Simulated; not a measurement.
# CrClO monolayer: density of states by spin

CrClO monolayer, with a = 3.131 Å and b = 3.801 Å in the plane. An LDA+U calculation by the program (a plane-wave cutoff of 420 eV and 8 × 8 × 1 k-points). An effective U acts on Cr d (3.7 eV). Moments: Cr 2.4 μB, all in one direction; whether another order lies lower isn't shown here. The curves are smoothed (Gaussian, σ = 0.2 eV).

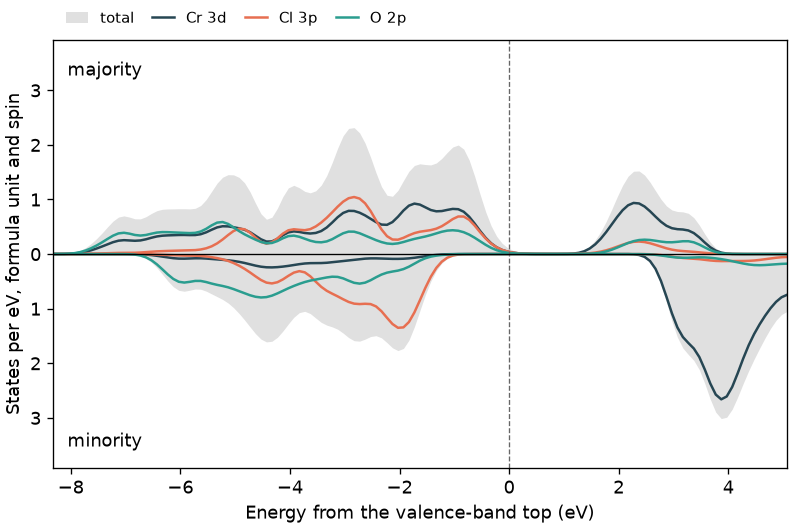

The net spin moment, the surplus of filled majority states, is 3.00 μB per formula unit. The gap is 1.6 eV wide, both spins counted.

The run (SCF, states at listed k-points, fields at the nuclei and DOS, LDA+U, spin-polarised, CrClO, 6 atoms, k-mesh 8×8×1, cutoff 420 eV) took 17 s on 4 threads of Intel Xeon Platinum 8488C (Sapphire Rapids), shared host.
